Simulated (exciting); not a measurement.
## Electronic structure of InAs in real space

Input file:

```
<input>
  <title>InAs</title>
  <structure speciespath="./" tshift="false" cartesian="true">
    <crystal scale="7.790716378">
      <basevect>0.000000000000 0.707106781190 0.707106781190</basevect>
      <basevect>0.707106781190 0.000000000000 0.707106781190</basevect>
      <basevect>0.707106781190 0.707106781190 0.000000000000</basevect>
    </crystal>
    <species speciesfile="In.xml" rmt="2.3">
      <atom coord="5.508868381209 5.508868381209 5.508868381209"/>
    </species>
    <species speciesfile="As.xml" rmt="2">
      <atom coord="0.000000000000 0.000000000000 0.000000000000"/>
    </species>
  </structure>
  <groundstate do="fromscratch" ngridk="8 8 8" rgkmax="8" gmaxvr="14" lmaxapw="10" lmaxmat="10" lmaxvr="8" stype="Gaussian" swidth="0.00099958" nempty="10" ValenceRelativity="iora*" epsengy="1e-05" epspot="1e-05" maxscl="60" outputlevel="normal">
    <libxc exchange="XC_GGA_X_OPTX" correlation="XC_GGA_C_LYP"/>
  </groundstate>
  <properties>
    <chargedensityplot>
      <plot3d>
        <box grid="21 21 21">
          <origin coord="0 0 0"/>
          <point coord="1 0 0"/>
          <point coord="0 1 0"/>
          <point coord="0 0 1"/>
        </box>
      </plot3d>
    </chargedensityplot>
    <elfplot>
      <plot3d>
        <box grid="21 21 21">
          <origin coord="0 0 0"/>
          <point coord="1 0 0"/>
          <point coord="0 1 0"/>
          <point coord="0 0 1"/>
        </box>
      </plot3d>
    </elfplot>
    <exccplot>
      <plot3d>
        <box grid="21 21 21">
          <origin coord="0 0 0"/>
          <point coord="1 0 0"/>
          <point coord="0 1 0"/>
          <point coord="0 0 1"/>
        </box>
      </plot3d>
    </exccplot>
  </properties>
</input>
```

Launched as:

```sh
OMP_NUM_THREADS=1 exciting_smp
```

Below, planes, directions and counts refer to the conventional cell (a = 5.83 Å, b = 5.83 Å, c = 5.83 Å, α = 90.00°, β = 90.00°, γ = 90.00°).

Space group Fm-3m; a structure from a database of computed crystals, not necessarily the ambient phase.

Computed with Kohn-Sham DFT of a periodic cell, OLYP, all-electron LAPW+lo, shipped species files (exciting sodium).

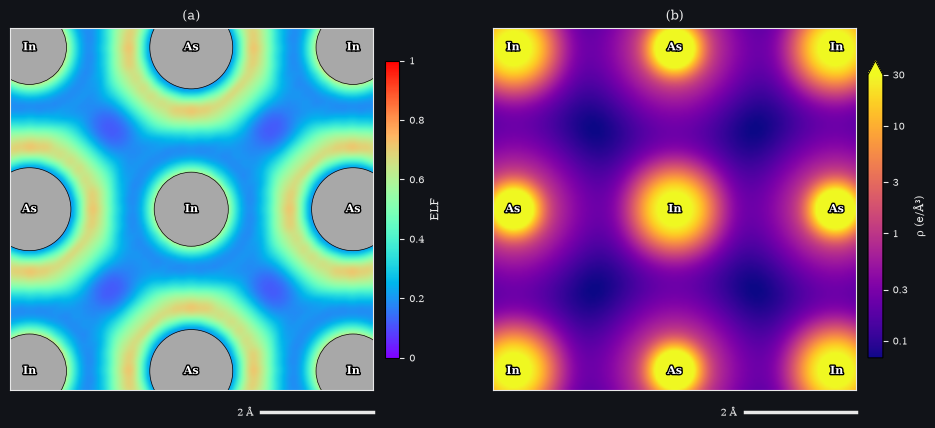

Figure 1. (a) electron localisation function; (b) total electron density on the (001) plane of the conventional cell. Grey discs cover the atomic cores in the ELF map.

Describe what can be read from this map.

Answer. The section cuts through In and As sites. In–As (2.92 Å): ρ at the midpoint is about 0.25 e/Å³; the ELF peaks at about 0.70 in the valence shell of As, 1.1 Å from its nucleus, and drops to about 0.20 between the two atoms. Between the atoms the lowest density in this plane is 0.07 e/Å³.

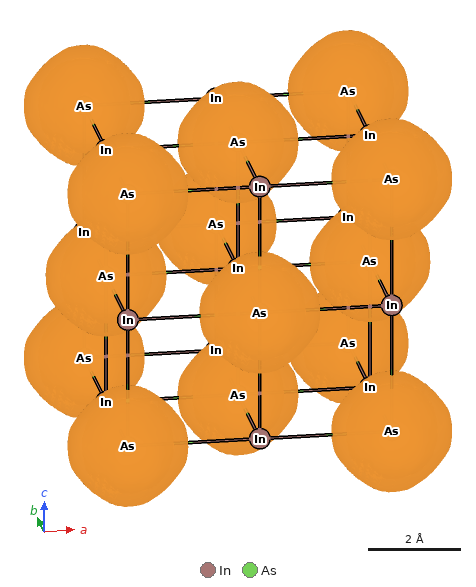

Figure 2. Isosurface of the electron localisation function at 0.6 (orange), seen at an oblique angle. Only the valence region is drawn (cores and ρ < 0.01 e/Å³ removed). Sticks mark near contacts.

Describe the localisation domains.

Answer. At this value the surface marks out four regions wrapped around As (the valence shell of each), counted in one cell of 8 atoms. Any copies at cell faces, edges or corners count once.

Cost: the exciting run behind this (2 atoms in its input) took 1.9 min of wall time on one thread of Arm Neoverse V2. The host was shared, so the time is rough.
